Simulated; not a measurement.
TlCrTe2: single-point calculation

TlCrTe2 (P-3m1, 4 atoms in the cell), computed with DFT, PBE, plane waves, PAW, spin-polarised.

The structure derives from a Materials Project entry. Figures and captions count atoms from 1; the log counts them from 0 in places.

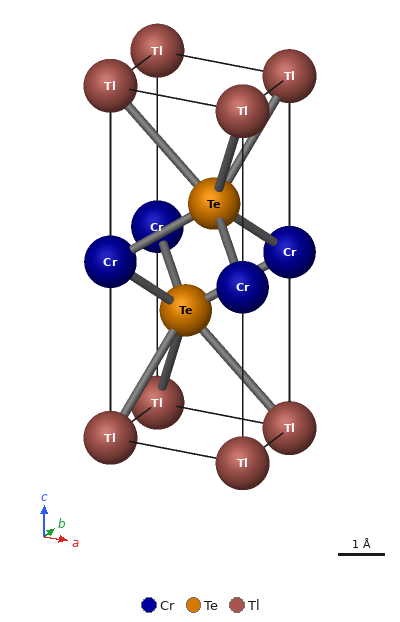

Fig. 1: The input geometry (ball-and-stick view of the cell of the calculation, seen slightly off an axis). An atom can appear more than once, as a periodic image.

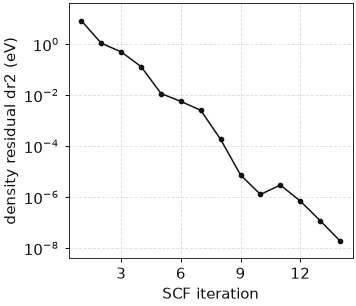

Fig. 2: Convergence of the self-consistent field: density residual dr2 against the SCF iteration. The residual comes down, with one marked jump up, by a factor of about 2.5, at step 11.

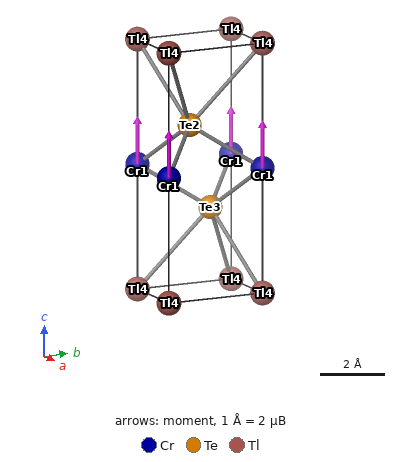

Fig. 3: Magnetic moments of the sites as pink arrows (ball-and-stick view of the cell of the calculation, seen slightly off an axis; atoms are numbered from 1 in the order of the input); small moments hardly show. The run is collinear, so the axis drawn is arbitrary. Site moments: Cr1 (3.05 μB); Te2, Te3 (−0.11 μB). They are counted near the atoms and needn't add up to the moment of the cell.

These pictures come from the run below.

### Input file
```yaml
crystal:
  lattice:
    - [4.110611854737, 2.270375336662e-33, 7.838200567047e-34]
    - [-2.055305927368, 3.5598942913, -6.727961308773e-34]
    - [1.515996935438e-33, -6.273090767331e-34, 7.945873655321]
  atoms:
    - { symbol: Cr, position: [1.624194338881e-34, 2.536453586472e-35, 0.5], spin: 3.0 }
    - { symbol: Te, position: [0.6666666666667, 0.3333333333333, 0.6803325918576] }
    - { symbol: Te, position: [0.3333333333333, 0.6666666666667, 0.3196674081424] }
    - { symbol: Tl, position: [-1.118342790857e-35, -8.454845288239e-36, 1.135731314219e-35] }
basis:
  ecutwfc: 420
  ecutrho_ratio: 4
kpoints:
  mp_grid: { grid: [6, 6, 4] }
hamiltonian:
  xc: pbe
  pseudopotentials: { kind: paw, source: dft }
scf:
  occupations: { method: methfessel_paxton, width: 0.005 }
output:
  forces: true
  stress: true
magnetization:
  spin_polarized: true
```

Launched with:
```bash
dft run input.yaml --threads 4 --pin off --max-ram 8192MiB --backend cpu --events-out ev --progress --plain --runs-dir out
```

### Output
```
Warning: basis.ecutwfc = 420 eV is below the records' recommended 930 eV, and the density's cutoff is lower with it unless basis.ecutrho_ratio is high enough to keep the records' density cutoff: compare with a run at a higher cutoff
Warning: basis.ecutrho_ratio = 4 (ecutrho = 1680 eV) is below the records' recommended 3720 eV
Engine: dft, aarch64-unknown-linux-gnu
Pseudopotentials: kind: paw
Pseudopotential: Cr, paw, valence charge 14, recommended cutoff 930 eV (normal), Cr.paw
Pseudopotential: Te, paw, valence charge 16, recommended cutoff 640 eV (normal), Te.paw
Pseudopotential: Tl, paw, valence charge 21, recommended cutoff 460 eV (normal), Tl.paw
Functional definition: PBE
  parameter kappa = 0.804
  parameter beta = 0.06672455060314922
  exchange = pbe_x(kappa = kappa, mu = beta*pi^2/3)
  correlation = pbe_c(beta = beta)
Crystal: 4 atoms, lattice volume = 116.275 Å³
Basis set: ecut = 420 eV, 2259 PW (Γ), exchange–correlation on 60×60×108 points (8 copies of the dense FFT grid, shifted against one another)
Bands: 42, of which v1, the nominal top of the filled ones, is band 34 counted from 1 (33 counted from 0)
Symmetry: 12 space group operations
Space group: P-3m1 (ITA 164), of the structure as read, at distance tolerance 4.9e-5 Å
Magnetic group: BNS 164.85 (UNI 1315), of the structure as read, at distance tolerance 4.9e-5 Å
k-points: 24 of 144
Non-local potential: Cr, projectors of the file, l = 0: 3, l = 1: 2, l = 2: 3, l = 3: 1
Non-local potential: Te, projectors of the file, l = 0: 2, l = 1: 2, l = 2: 3, l = 3: 2
Non-local potential: Tl, projectors of the file, l = 0: 3, l = 1: 3, l = 2: 3, l = 3: 2
PAW form: soft (Blöchl's): semilocal exchange-correlation on the pseudo side does not see the compensation charge
PAW one-centre angular grid: Cr, 590 points (default); XC on 64 Gauss nodes
PAW one-centre angular grid: Te, 590 points (default); XC on 64 Gauss nodes
PAW one-centre angular grid: Tl, 590 points (default); XC on 64 Gauss nodes
Initial density: superposition of atomic densities (chi_scale 0.1, normalization cell)
Starting moments: Σ|m| = 3 μB on 1 of 4 sites
Initial wavefunctions: pseudopotential atomic-orbital guess
Functional: x = pbe(κ = 0.804, μ = 0.2195149727645171), c = pbe(β = 0.06672455060314922)
SCF iter   1: F=—  HF=-31888.406403 eV  |F-HF|=—  |Δ(HF+E_count)|=         —  Δρ=5.15e-2 (↑5.15e-2 ↓3.93e-2)  dr2=8.21e0  dr2_m=2.73e-1  M=2.973 μB ∫|m|=3.327 μB  β_m=0.30  ethr=3.10e-3  ⟨swp⟩=7.3  Hψ=7812  notcnv=0
Mixer restart at iter 1: flushing history
preconditioner: auto → Resta (q_TF=auto, 2.489 Å⁻¹)  ε∞=4.9  [insulator: Δε(μ)=0.129 eV  Ē_g=9.661 eV  σ=0.005 eV  W_gap=0.84  n_scr=36 (ndim 8)  ℏωp=19.2 eV  f_vac=0.017  D(μ)=3.12/eV (n_scr^D=22)  ε∞_Penn≈4.9]
spin=Collinear: Resta preconditioning applied to the charge; magnetization (m = ρ↑ − ρ↓) channel mixes plain (no charge-response kernel on spin).
SCF iter   2: F=—  HF=-31888.336290 eV  |F-HF|=—  |Δ(HF+E_count)|=   7.01e-2  Δρ=2.22e-2 (↑2.06e-2 ↓2.22e-2)  dr2=1.08e0  dr2_m=2.64e-1  M=3.014 μB ∫|m|=3.569 μB  β_m=0.36  ethr=3.10e-3  ⟨swp⟩=3.3  Hψ=4471  notcnv=0  defer=122
preconditioner: auto → Kerker (q_TF=auto, 2.489 Å⁻¹)  [metal: Δε(μ)=0.000 eV  Ē_g=9.598 eV  σ=0.005 eV  W_gap=0.01  n_scr=36 (ndim 8)  ℏωp=19.2 eV  f_vac=0.020  D(μ)=3.13/eV (n_scr^D=22)]
spin=Collinear: Kerker preconditioning applied to the charge; magnetization (m = ρ↑ − ρ↓) channel mixes plain (no charge-response kernel on spin).
SCF iter   3: F=—  HF=-31888.252420 eV  |F-HF|=—  |Δ(HF+E_count)|=   8.39e-2  Δρ=1.69e-2 (↑1.69e-2 ↓1.12e-2)  dr2=4.95e-1  dr2_m=1.58e-1  M=3.042 μB ∫|m|=3.700 μB  β_m=0.68  ethr=1.61e-3  ⟨swp⟩=2.7  Hψ=3380  notcnv=0  defer=123
SCF iter   4: F=—  HF=-31888.238972 eV  |F-HF|=—  |Δ(HF+E_count)|=   1.34e-2  Δρ=2.97e-3 (↑2.97e-3 ↓2.51e-3)  dr2=1.31e-1  dr2_m=2.98e-3  M=3.014 μB ∫|m|=3.754 μB  β_m=0.84  ethr=7.39e-4  ⟨swp⟩=2.2  Hψ=2347  notcnv=0  defer=123
SCF iter   5: F=—  HF=-31888.218503 eV  |F-HF|=—  |Δ(HF+E_count)|=         —  Δρ=1.34e-3 (↑1.34e-3 ↓7.54e-4)  dr2=1.15e-2  dr2_m=4.22e-4  M=3.014 μB ∫|m|=3.759 μB  β_m=0.84  ethr=1.96e-4  ⟨swp⟩=3.1  Hψ=2875  notcnv=0  defer=106
Mixer restart at iter 5: flushing history
SCF iter   6: F=—  HF=-31888.218291 eV  |F-HF|=—  |Δ(HF+E_count)|=   2.13e-4  Δρ=7.13e-4 (↑7.13e-4 ↓4.27e-4)  dr2=5.64e-3  dr2_m=5.67e-5  M=3.014 μB ∫|m|=3.761 μB  β_m=0.89  ethr=1.72e-5  ⟨swp⟩=3.2  Hψ=3122  notcnv=0  defer=106
SCF iter   7: F=—  HF=-31888.218266 eV  |F-HF|=—  |Δ(HF+E_count)|=   2.44e-5  Δρ=5.15e-4 (↑5.15e-4 ↓2.76e-4)  dr2=2.52e-3  dr2_m=3.96e-5  M=3.014 μB ∫|m|=3.755 μB  β_m=0.93  ethr=8.42e-6  ⟨swp⟩=2.3  Hψ=2484  notcnv=0  defer=106
SCF iter   8: F=—  HF=-31888.218176 eV  |F-HF|=—  |Δ(HF+E_count)|=   8.99e-5  Δρ=1.02e-4 (↑1.02e-4 ↓8.19e-5)  dr2=1.81e-4  dr2_m=1.97e-6  M=3.014 μB ∫|m|=3.754 μB  β_m=0.93  ethr=3.76e-6  ⟨swp⟩=2.8  Hψ=2800  notcnv=0  defer=106
SCF iter   9: F=—  HF=-31888.218164 eV  |F-HF|=—  |Δ(HF+E_count)|=   1.22e-5  Δρ=4.27e-5 (↑4.27e-5 ↓3.93e-5)  dr2=7.28e-6  dr2_m=1.18e-7  M=3.014 μB ∫|m|=3.753 μB  β_m=0.95  ethr=2.70e-7  ⟨swp⟩=2.0  Hψ=2857  notcnv=0  defer=106
SCF iter  10: F=—  HF=-31888.218137 eV  |F-HF|=—  |Δ(HF+E_count)|=         —  Δρ=2.47e-5 (↑2.47e-5 ↓1.14e-5)  dr2=1.26e-6  dr2_m=9.94e-8  M=3.014 μB ∫|m|=3.753 μB  β_m=0.95  ethr=1.09e-8  ⟨swp⟩=2.0  Hψ=3418  notcnv=0  defer=106
Mixer restart at iter 10: flushing history
iteration 10: the input's own smearing fills from here on; a Gaussian of 0.005 eV has filled iterations ahead of it
SCF iter  11: F=—  HF=-31888.218138 eV  |F-HF|=—  |Δ(HF+E_count)|=   6.79e-7  S|Δr|=    0.00e0  Δρ=3.11e-5 (↑3.11e-5 ↓1.40e-5)  dr2=2.94e-6  dr2_m=8.88e-8  M=3.014 μB ∫|m|=3.753 μB  β_m=0.75  ethr=1.88e-9  ⟨swp⟩=2.1  Hψ=3404  notcnv=0  defer=106
SCF iter  12: F=—  HF=-31888.218138 eV  |F-HF|=—  |Δ(HF+E_count)|=   2.53e-7  S|Δr|=    0.00e0  Δρ=1.47e-5 (↑1.47e-5 ↓6.59e-6)  dr2=6.94e-7  dr2_m=2.53e-8  M=3.014 μB ∫|m|=3.754 μB  β_m=0.75  ethr=1.88e-9  ⟨swp⟩=2.0  Hψ=3378  notcnv=0  defer=106
SCF iter  13: F=—  HF=-31888.218138 eV  |F-HF|=—  |Δ(HF+E_count)|=   9.10e-8  S|Δr|=    0.00e0  Δρ=4.61e-6 (↑4.61e-6 ↓2.77e-6)  dr2=1.18e-7  dr2_m=2.38e-9  M=3.014 μB ∫|m|=3.754 μB  β_m=0.79  ethr=1.04e-9  ⟨swp⟩=1.9  Hψ=2071  notcnv=0  defer=106
SCF iter  14: F=-31888.218138 eV  HF=-31888.218138 eV  |F-HF|=1.08e-8  |Δ(HF+E_count)|=   3.61e-8  S|Δr|=    0.00e0  Δρ=1.25e-6 (↑1.25e-6 ↓9.16e-7)  dr2=1.89e-8  dr2_m=8.23e-11  M=3.014 μB ∫|m|=3.754 μB  ethr=1.49e-10  ⟨swp⟩=4.0  Hψ=6075  notcnv=0
SCF 1 converged in 14 iterations: F = -31888.218138 eV  dr2 = 1.89e-8
  greatest PAW one-centre occupation: 1.000 electrons in one spin orbital (limit 2), on the Tl atom at site 3 (counted from 0), in its partial waves of l = 0
this state was not tested for a lower state beside it, because cold or Methfessel-Paxton smearing, or corrected tetrahedra, fill the levels in a way that the test cannot read (fill_not_monotonic; see scf.lower_state_search)
SCF converged after 14 iterations
Magnetization: 3.0139 μB (35.0069 up, 31.9931 down)
Absolute magnetization: 3.7544 μB (∫|ρ↑−ρ↓|, with the PAW one-centre terms)
Spin contamination: 0.1626 ħ² per cell (⟨S²⟩ above its minimum at these occupations)
Per-site moments (μB) at R_I (Å): [(3.0510660660283784, 1.1435686687312958), (-0.10828742792894208, 1.1435686687312958), (-0.10828742792894176, 1.1435686687312958), (-0.011791893532726595, 1.433944206113443)]
Free energy (F): -31888.218138 eV
Harris-Foulkes:  -31888.218138 eV  (|F-HF|=1.08e-8)
Internal energy: -31888.218112 eV  (E = F + TS)
E sigma→0 (E₀):  -31888.218131 eV
Entropy (-TS):   -0.000026 eV (-0.006 meV/atom)
Fermi energy:    10.353753 eV
--- Per-component energies (eV) ---
  E_band       = -1344.052323
  E_kinetic    = 2449.327280
  E_local      = -10269.466681  (includes V_loc(G=0)·N_el)
  E_nonlocal   = 826.501298
  E_hartree    = 3776.603684
  E_xc         = -1691.109690
  E_vxc        = -947.977684  (∫ρ·V_xc dr)
  E_paw        = -19526.231741  (= ΣΔE_a)
  E_vpaw       = -955.641427  (= ΣTr[D̂ρ^β])
  E_aug_tail   = -0.000978  (compensation charges beyond the density's cutoff)
  E_ewald      = -7453.841285
  E_smearing   = -0.000026  (= −TS)
  E_closure    = 0.000000  (closes the sum)
  Σ components = -31888.218138   (vs F -31888.218138, Δ=0.00e0)
--- Forces (eV/Å), atoms counted from 1 ---
  atom   1  Cr    -0.00000000    -0.00000000     0.00000000
  atom   2  Te     0.00000000    -0.00000000     0.00688678
  atom   3  Te    -0.00000000     0.00000000    -0.00688678
  atom   4  Tl     0.00000000     0.00000000     0.00000000
  max |Σ_I F_I| component: 2.78e-17 eV/Å
--- Stress (GPa, compression-positive) ---
        0.397517      -0.000000       0.000000
       -0.000000       0.397517      -0.000000
        0.000000      -0.000000       0.280674
  P = ⅓ Tr σ = 0.3586 GPa (3.586 kbar)
```

### Results in brief

| quantity | value |
| --- | --- |
| outcome | converged |
| space group (tolerance 0.01 Å) | P-3m1 (164) |
| electrons treated | 67 |
| free energy | −31888.2181 eV |
| Fermi energy | 10.354 eV |
| net moment of the cell | 3.01 μB |
| integrated absolute moment | 3.75 μB |
| pressure | 0.36 GPa |
| largest force (length of the vector) | 0.007 eV/Å |
| hardware | 4 threads of Arm Neoverse V1, 24 GiB of memory available, shared host |
| wall time | 5.4 s (CPU time 20 s) |
| peak memory | 0.56 GiB |

Settings chosen away from the usual ones: hamiltonian.pseudopotentials = {"kind": "paw", "source": "dft"}, scf.occupations.method = "methfessel_paxton", scf.occupations.width = 0.005. Warnings of the run: the cutoff is below the recommended one; the state was not tested for a lower one. Spin–orbit coupling is left out, which matters for Tl.
